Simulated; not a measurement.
Single-point calculation, with input and output: CH3AlNS (charge +1)

CH3AlNS, charge +1, computed with RKS wB97M-V/def2-TZVPP.

The geometry comes from this level: PBE0-D4/def2-TZVP.

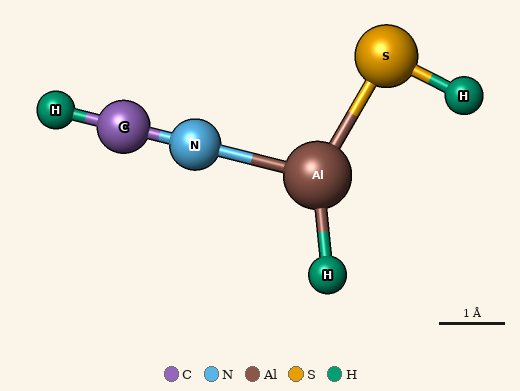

The input geometry (ball-and-stick view, seen on its broad side). Sticks mark near contacts.

## The input
```yaml
crystal:
  periodic: [false, false, false]
  atoms:
    - {symbol: C, position_ang: [-0.558524, -2.102328, -0.474245]}
    - {symbol: N, position_ang: [-0.290429, -0.998208, -0.396995]}
    - {symbol: Al, position_ang: [0.167866, 0.894295, -0.272926]}
    - {symbol: S, position_ang: [0.552786, 1.246928, 1.789372]}
    - {symbol: H, position_ang: [-0.812313, -3.147881, -0.546819]}
    - {symbol: H, position_ang: [0.115423, 1.555889, -1.677345]}
    - {symbol: H, position_ang: [0.825190, 2.551306, 1.578957]}
basis:
  gaussian: {orbitals: def2-TZVPP}
total_charge: 1
hamiltonian: {xc: {name: wB97M-V}}
```

Run on 2 threads of Intel Xeon @ 2.50GHz, 11 GiB of memory available, shared host.

Launched with:
```bash
dft run in.yaml --threads 2 --pin off --events-out ev --progress --plain --max-ram 4352MiB
```

## The program's output
```
Functional definition: wB97M-V
  name "wB97M-V"
  cite "Mardirossian & Head-Gordon, J. Chem. Phys. 144, 214110 (2016) doi:10.1063/1.4952647"
  cite "Becke, J. Chem. Phys. 107, 8554 (1997) doi:10.1063/1.475007"
  cite "Vydrov & Van Voorhis, J. Chem. Phys. 133, 244103 (2010) doi:10.1063/1.3521275"
  # Of w^i u^j: cxij and so on, Table III.
  parameter omega = 0.3/bohr
  parameter cx = 0.15
  parameter cx01 = 1.007
  parameter cx10 = 0.259
  parameter css00 = 0.443
  parameter css04 = -1.437
  parameter css10 = -4.535
  parameter css20 = -3.390
  parameter css43 = 4.278
  parameter cos00 = 1.000
  parameter cos10 = 1.358
  parameter cos20 = 2.924
  parameter cos21 = -8.812
  parameter cos60 = -1.390
  parameter cos61 = 9.142
  parameter b = 6.0
  parameter c = 0.01
  gx(w, u) = 1 - cx + cx01*u + cx10*w
  gss(w, u) = css00 + css04*u^4 + css10*w + css20*w^2 + css43*w^4*u^3
  gos(w, u) = cos00 + cos10*w + (cos20 + cos21*u)*w^2 + (cos60 + cos61*u)*w^6
  exchange = spin_sum(e_x_unif_sr(omega)*gx(b97_w, b97_u_x)) + cx*exact_x_sr(omega) + exact_x_lr(omega)
  correlation = spin_sum(e_c_pw_mod_same_spin*gss(b97_w, b97_u_same))
      + integral(e_c_pw_mod_opposite_spin*gos(b97_w_opposite, b97_u_opposite)) + vv10(b, c)
1075 factors; their error is unknown
240 factors; integrals over basis functions are off by at most 1.4e-5 eV
mean field evaluation 1: about -19994.6442 eV, gradient 5.9e1 eV
mean field evaluation 2: about -19992.4999 eV, gradient 6.8e1 eV
mean field evaluation 4: about -20001.5139 eV, gradient 2.5e0 eV
mean field evaluation 8: about -20001.5339 eV, gradient 3.9e-2 eV
mean field evaluation 16: about -20001.5434 eV, gradient 6.0e-5 eV
mean field -20001.54342672 eV, -735.0431633988 hartree, gradient 6.0e-5 eV, S^2 0.000000; 0 other end points of the search recorded, 0 dependent functions left out
reference -20001.54347757 eV, -735.0431652677 hartree; 22, 22 occupied and 166, 166 virtual orbitals, 1075 factors
Total energy: -20001.54347757 eV, -735.0431652677 hartree
```

## Key numbers

```csv
quantity,value
outcome,converged
total energy,−20001.5435 eV
SCF solution under orbital rotations,stable
wall time,13 s (CPU time 24 s)
peak memory,0.52 GiB
```
